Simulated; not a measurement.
# Sb_Mg (0) in a 54-atom cell of MgS (Fm-3m), part 2 of 2

Wanted: the geometry of Sb_Mg at charge 0 in MgS (Fm-3m), and the states that it brings. We take a cell of 54 host atoms with 1 Mg taken out and 1 Sb put in.

Plane-wave PAW DFT, PBEsol; relaxation and single points of a defect supercell.

So far: Set-up; Relaxing the atoms, PBEsol.

**3. Levels and charges at this geometry**

Level of this step: plane-wave PAW DFT, PBEsol; single point of a neutral defect supercell on the structure relaxed with PBEsol.

Defect states can disperse in a cell of this size, so the energy is taken again at a 2×2×2 shifted mesh, on the relaxed structure. This run also reports how far each state near the gap is spread, and the spin density at the nuclei.

The sampling is now a 2×2×2 shifted mesh.

q0_M1.point/input.yaml reads:

```yaml
crystal:
  checkpoint: "../q0_M1.relax_smeared.run"
  host: checkpoint
basis:
  ecutwfc: 420
  xc_grid: 2
hamiltonian:
  xc: pbesol
kpoints:
  mp_grid: { grid: [2, 2, 2], shift: [0.5, 0.5, 0.5] }
magnetization:
  spin_polarized: true
  initial_magnetization: 1
  spin_locking: { lock_magnetization: hard }
scf:
  occupations: { method: fermi_dirac, width: 0.01 }
  max_iter: 60
output:
  forces: true
  eigenvalues: true
  charged_corrections:
    epsilon: 5.53
    static_epsilon: 14.81
    defect_position: [0.666667, 0.666667, 0.333333]
  eigenstates: { localisation: true }
  populations: true
  efg: {}
  band_densities: [{ bands: [v1, v1] }, { bands: [c1, c1] }]
  write_density: true
  write_potential: true
  volumetric_format: npy
checkpoint:
  read: "../q0_M1.relax_smeared.run"
  write: "../q0_M1.point.run"
  compress: false
  write_wavefunctions: false
  write_every: 100000
```

Run with:

```
$ dft run input.yaml --threads 4 --pin off --max-ram 7536MiB --backend cpu --events-out ev --progress --plain --runs-dir out
```

Numbers of over 12 decimals in the logs are rounded to 6 here.

The program printed:

```text
[...]
Warning: the atoms were moved onto the symmetric positions of the space group found under crystal.symmetry.tolerance 1.0e-5 (fractional; [...]
Warning: at least one further symmetry operation maps every atom of the structure, as the run holds it, onto an atom to within 2.65e-5 (fractional), and is not used: no operation is sought that the atoms, as the run holds them, miss by more than 2.00e-5, [...]
Warning: crystal.symmetry: narrowed to the stabiliser of the k-point mesh — unitary ops 2 → 1; [...]
Warning: checkpoint.read: the run can stay near the saved state's solution: 45 site(s) moved relative to the saved geometry (max |Δs| = 4.307e-6 fractional); [...]
crystal.checkpoint: the structure is that of <dir>, a `relax` run, at its step 8: its result, under pbesol at a charge of 0 e; 54 atoms read, 0 with a starting moment; crystal.structure_sha256 for this input is
Sb: output.efg is read without spin–orbit coupling, which moves field gradients at and beside such atoms by some per cent and up to a factor of two; PAW files take it under magnetization.noncollinear and magnetization.spin_orbit
[...]
Crystal: 54 atoms, lattice volume = 939.229 Å³
Basis set: ecut = 420 eV, 18197 PW (Γ), exchange–correlation on 150×150×150 points (8 copies of the dense FFT grid, shifted against one another)
Bands: 273, of which v1, the nominal top of the filled ones, is band 219 counted from 1 (218 counted from 0)
Symmetry: 1 space group operations
k-points: 4 of 8 (time reversal used)
[...]
Starting moments: Σ|m| = 1 μB on 54 of 54 sites; this step starts from the density that it was given
[...]
iter 1 solved again at ethr=7.97e-5 eV; its pass at ethr=3.10e-3 eV (dr2=3.48e-1 eV) is discarded
[...]
SCF iter   7: F=-80089.044176 eV  HF=-80089.044176 eV  |F-HF|=1.19e-9  |Δ(HF+E_count)|=   2.40e-9  Δρ=4.70e-7 (↑4.60e-7 ↓4.70e-7)  dr2=9.14e-9  dr2_m=3.20e-11  M=1.000 μB ∫|m|=1.059 μB  ethr=2.29e-11  ⟨swp⟩=7.5  Hψ=11060  notcnv=0
SCF 1 converged in 7 iterations: F = -80089.044176 eV  dr2 = 9.14e-9
[...]
SCF converged after 7 iterations
Stability checked in part: among states of this total moment the steps that led to this state did not find it unstable. No probe was made; neither looks for a lower state of another moment (fixed_total_moment; see scf.lower_state_search)
Magnetization: 1.0000 μB (219.0000 up, 218.0000 down)
Absolute magnetization: 1.0619 μB (∫|ρ↑−ρ↓|, with the PAW one-centre terms)
[...]
Per-site moments (μB) at R_I (Å): [(0.000132607, 1.052603), (0.00400131, 1.052509), (0.00116769, 1.066729), [... 51 left out ...]
Free energy (F): -80089.044176 eV
[...]
Internal energy: -80089.044176 eV  (E = F + TS)
E sigma→0 (E₀):  -80089.044176 eV
Entropy (-TS):   -0.000000 eV (-0.000 meV/atom)
Fermi energy:    9.576230 (↑ 9.670570, ↓ 8.365278) eV
[...]
--- Forces (eV/Å), atoms counted from 1 ---
  atom   1  Mg    -0.00125851     0.00053818    -0.02049651
  atom   2  S      0.06993206     0.00297629    -0.00286656
  [... 18 atoms left out ...]
  atom  21  Mg    -0.00951651     0.00712287     0.00078605
  [... 6 atoms left out ...]
  atom  28  S      0.00224598    -0.00024332    -0.27074122
  [... 3 atoms left out ...]
  atom  32  S      0.00230618    -0.27108017     0.00002875
  [... 1 atom left out ...]
  atom  34  S      0.02167478    -0.00078548    -0.00079380
  atom  35  Mg    -0.00858193     0.00083940     0.00731094
  [... 8 atoms left out ...]
  atom  44  S     -0.02230225     0.00102966     0.00079163
  atom  45  Mg     0.01053518    -0.00151573     0.00960920
  atom  46  S     -0.00253070     0.27114054    -0.00002776
  [... 3 atoms left out ...]
  atom  50  S     -0.00222009    -0.00029907     0.27074002
  atom  51  Sb     0.00002625     0.00045362     0.00000108
  [... 3 atoms left out ...]
  max |Σ_I F_I| component: 3.68e-7 eV/Å
--- PAW observables at the nuclei: V_zz in 10²¹ V/m², potentials from the cell's mean, atoms counted from 1 ---
  [... 40 lines on atoms farther from the defect left out ...]
  atom  21  Mg V_zz =    +0.287772   η = 0.8262   by run symmetry: allowed
            electrostatic potential = -1101.258547 V   contact ρ = 7762.268078 e/Å³   contact ρ_s (e/Å³): all electrons +0.095804, valence +0.095459
  [... 12 lines on atoms farther from the defect left out ...]
  atom  28  S  V_zz =    +3.641373   η = 0.0907   by run symmetry: allowed
[...]
atom  32  S  V_zz =    +3.641291   η = 0.0915   by run symmetry: allowed
[...]
atom  34  S  V_zz =    +0.067140   η = 0.6361   by run symmetry: allowed
[...]
atom  35  Mg V_zz =    +0.286954   η = 0.8242   by run symmetry: allowed
[...]
atom  44  S  V_zz =    +0.066942   η = 0.6439   by run symmetry: allowed
[...]
atom  45  Mg V_zz =    +0.285476   η = 0.7922   by run symmetry: allowed
[...]
atom  46  S  V_zz =    +3.640105   η = 0.0913   by run symmetry: allowed
[...]
atom  50  S  V_zz =    +3.641392   η = 0.0907   by run symmetry: allowed
[...]
atom  51  Sb V_zz =   -52.026132   η = 0.0064   by run symmetry: allowed
[...]
--- Band table (eV; the first three rows and the last of 8) ---
[...]
[... further k-points left out ...]
--- Löwdin populations: 54 sites ---
  site symbol       q [e]    m [muB]
     0     Mg      8.5671     0.0006
     1      S      7.2817     0.0042
  [... 18 atoms left out ...]
    20     Mg      8.5640     0.0046
  [... 6 atoms left out ...]
    27      S      7.0693     0.0019
  [... 3 atoms left out ...]
    31      S      7.0692     0.0019
  [... 1 atom left out ...]
    33      S      7.1481     0.0790
    34     Mg      8.5640     0.0046
  [... 8 atoms left out ...]
    43      S      7.1481     0.0790
    44     Mg      8.5658     0.0071
    45      S      7.0693     0.0019
  [... 3 atoms left out ...]
    49      S      7.0693     0.0019
    50     Sb     14.5668     0.5538
  [... 3 atoms left out ...]
  spilling = 0.009621 (of n_electrons = 437.000000)
--- Band densities, each state counted as filled ---
  window                                       electrons  max residual (eV)  cut levels
  bands: [v1, v1]                    1.000000 + 1.000000             4.1e-4           0
  bands: [c1, c1]                    1.000000 + 1.000000             4.7e-4           0
```

Elapsed: 2.6 min, on 4 threads of Arm Neoverse V2, shared host; peak memory 5 GiB.

The column dr2 measures how far the density is from self-consistency, as an energy; F and HF (Harris–Foulkes) agree once it is small.

Under PBEsol at a 2×2×2 shifted mesh the largest force component on this structure is 0.27 eV/Å, so it isn't at rest in these settings.

From eigenstates.tsv, first k-point; energies on the run's zero. The participation number counts the atoms that a state is spread over, of 54; bands count from 0.

| spin | band | energy (eV) | occupation | participation | largest share on | share |
| --- | --- | --- | --- | --- | --- | --- |
| down | 212 | 6.236 | 1.00 | 26.7 | S36 | 0.06 |
| down | 213 | 6.341 | 1.00 | 32.0 | S34 | 0.04 |
| down | 214 | 6.357 | 1.00 | 27.8 | S34 | 0.06 |
| down | 215 | 6.613 | 1.00 | 33.5 | S2 | 0.04 |
| down | 216 | 6.617 | 1.00 | 32.0 | S26 | 0.04 |
| down | 217 | 6.851 | 1.00 | 12.7 | Sb51 | 0.17 |
| down | 218 | 9.626 | 0.00 | 6.5 | Sb51 | 0.35 |
| down | 219 | 9.998 | 0.00 | 22.0 | Sb51 | 0.15 |
| down | 220 | 10.011 | 0.00 | 13.5 | Sb51 | 0.22 |
| down | 221 | 10.379 | 0.00 | 35.0 | Mg41 | 0.06 |
| down | 222 | 10.402 | 0.00 | 31.2 | Mg5 | 0.08 |
| up | 213 | 6.327 | 1.00 | 32.8 | S24 | 0.04 |
| up | 214 | 6.345 | 1.00 | 28.8 | S34 | 0.06 |
| up | 215 | 6.599 | 1.00 | 33.5 | S24 | 0.04 |
| up | 216 | 6.609 | 1.00 | 31.9 | S26 | 0.04 |
| up | 217 | 6.762 | 1.00 | 13.1 | Sb51 | 0.16 |
| up | 218 | 9.258 | 1.00 | 5.7 | Sb51 | 0.37 |
| up | 219 | 9.924 | 0.00 | 11.9 | Sb51 | 0.24 |
| up | 220 | 9.936 | 0.00 | 18.3 | Sb51 | 0.18 |
| up | 221 | 10.354 | 0.00 | 35.7 | Mg41 | 0.05 |
| up | 222 | 10.394 | 0.00 | 30.1 | Mg5 | 0.09 |
| up | 223 | 10.432 | 0.00 | 35.1 | Sb51 | 0.05 |

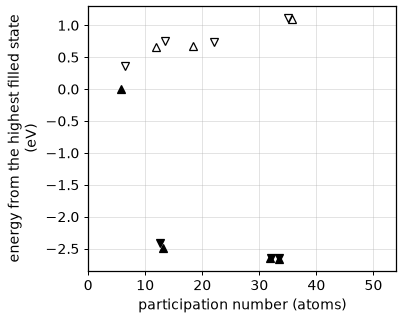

States next to the filling edge at the first k-point: energy against spread. Filled marks are occupied, open marks empty; triangles up and down are the spins.

Under PBEsol at the first k-point of a 2×2×2 shifted mesh, the highest filled state is spin up, spread over 6 of 54 atoms, and the lowest empty one, 0.37 eV above it, is spin down, spread over 7 of 54 atoms.

Löwdin populations of the atoms near the centre, and their excess over far atoms of the same element, which can also hold differences between inequivalent host sites (the log counts sites from 0):

| atom | distance from the centre (Å) | electrons | excess |
| --- | --- | --- | --- |
| Sb51 | 0.00 | 14.567 | - |
| S28 | 2.62 | 7.069 | -0.213 |
| S32 | 2.63 | 7.069 | -0.213 |
| S46 | 2.63 | 7.069 | -0.213 |
| S50 | 2.63 | 7.069 | -0.213 |
| S34 | 2.87 | 7.148 | -0.134 |
| S44 | 2.87 | 7.148 | -0.134 |
| Mg35 | 3.68 | 8.564 | -0.005 |

The largest moments in the atoms' spheres: Sb51 0.22, S34 0.07, S44 0.07, Mg7 0.03, Mg23 0.03, S32 0.00 μB.

Isotropic hyperfine couplings from the contact spin densities (Fermi contact term with core polarisation, no dipolar part), the largest:

| atom | isotope | distance from the centre (Å) | contact spin density (e/Å³) | A (MHz) |
| --- | --- | --- | --- | --- |
| Sb51 | 121Sb | 0.00 | -0.730 | -116.4 |
| S44 | 33S | 2.87 | 1.45 | 73.9 |
| S34 | 33S | 2.87 | 1.45 | 73.9 |
| Mg7 | 25Mg | 5.29 | 1.03 | -41.8 |
| Mg23 | 25Mg | 5.29 | 1.03 | -41.8 |
| Mg39 | 25Mg | 3.68 | 0.146 | -5.9 |
| Mg45 | 25Mg | 3.68 | 0.146 | -5.9 |
| Mg49 | 25Mg | 3.68 | 0.146 | -5.9 |
| Mg53 | 25Mg | 3.68 | 0.146 | -5.9 |
| Mg13 | 25Mg | 3.68 | 0.0958 | -3.9 |

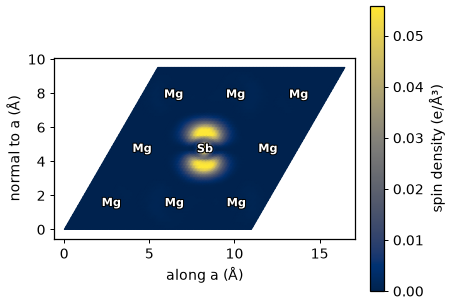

Spin density in the ac plane at fractional y = 0.667, through the centre, with atoms of Mg and Sb within 0.45 Å of it.

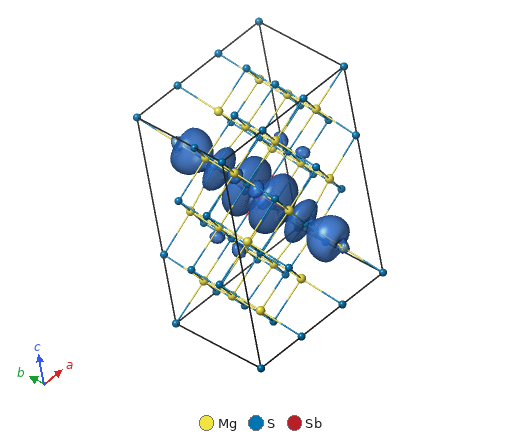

Surface of spin density = 0.0045 e/Å³, which holds about 70 % of the integral of its size. Bonds to atoms that aren't drawn are left out.

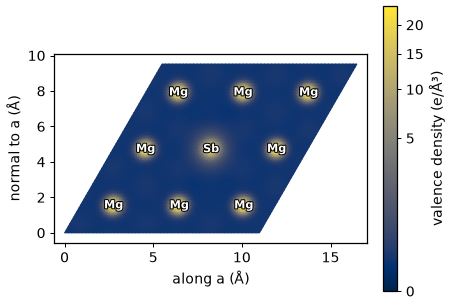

Valence density in the ac plane at fractional y = 0.667, through the centre, with atoms of Mg and Sb within 0.45 Å of it. It is the smooth field of the valence electrons, not physical close to the nuclei. The colour scale is stretched toward low values.

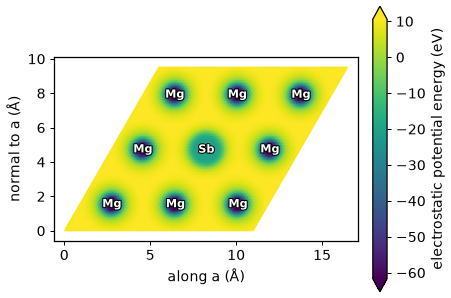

Electrostatic potential energy in the ac plane at fractional y = 0.667, through the centre, with atoms of Mg and Sb within 0.45 Å of it. With pseudopotentials it is smooth inside the atoms' cores, unlike the true potential.

**4. Outcome**

```
charge                                                                 : 0
total moment                                                           : 1.00 μB, locked in the input
energy gained in the first finished relaxation of this state as set up : 0.81 eV, from the randomly displaced start
largest displacement from the ideal sites                              : 0.28 Å
neighbours of Sb51                                                     : S 2.63, S 2.63, S 2.63, S 2.63, S 2.87, S 2.87 Å
move of Sb51 off its site                                              : 0.00 Å
highest filled state at the first k-point                              : spin up, spread over 6 of 54 atoms
lowest empty state at the first k-point                                : 0.37 eV above it, spin down, spread over 7 of 54 atoms
```

**Reading.** At charge 0 the cell relaxes by 0.81 eV from its start (a figure that depends in part on that start) in its first finished relaxation; after the last one (PBEsol) atoms stand up to 0.28 Å from the ideal sites; at the first k-point the highest filled state is spread over 6 of 54 atoms and the lowest empty one lies 0.37 eV above it. place-levels (PBEsol) holds charge 0 at 1 μB. The energy fell by 0.815 eV from the randomly displaced start; against the sites as typed, S34 ends farthest off, by 0.28 Å, once the mean shift is taken out. What this leaves open: PBEsol makes the gap too small and tends to spread out bound carriers; spin–orbit coupling, which can matter with heavy atoms, is left out; force components of up to 0.27 eV/Å remain in a run at the final settings.

[Logs are printed without paths, hosts, clocks, repeated set-up lines and the standing remarks that a program may print on its own settings, such as how far it seeks lower states.]

[Hosts, paths, dates, database ids (printed as entryN), source tags and the programs' standing remarks are cut or masked in the printed files.]

[A defect's name tells the site on which it was built; relaxed atoms can leave that site.]

[For some hosts the program warned that the k-mesh of the response run may be too coarse for force constants and the static dielectric constant; such warnings are not shown here.]
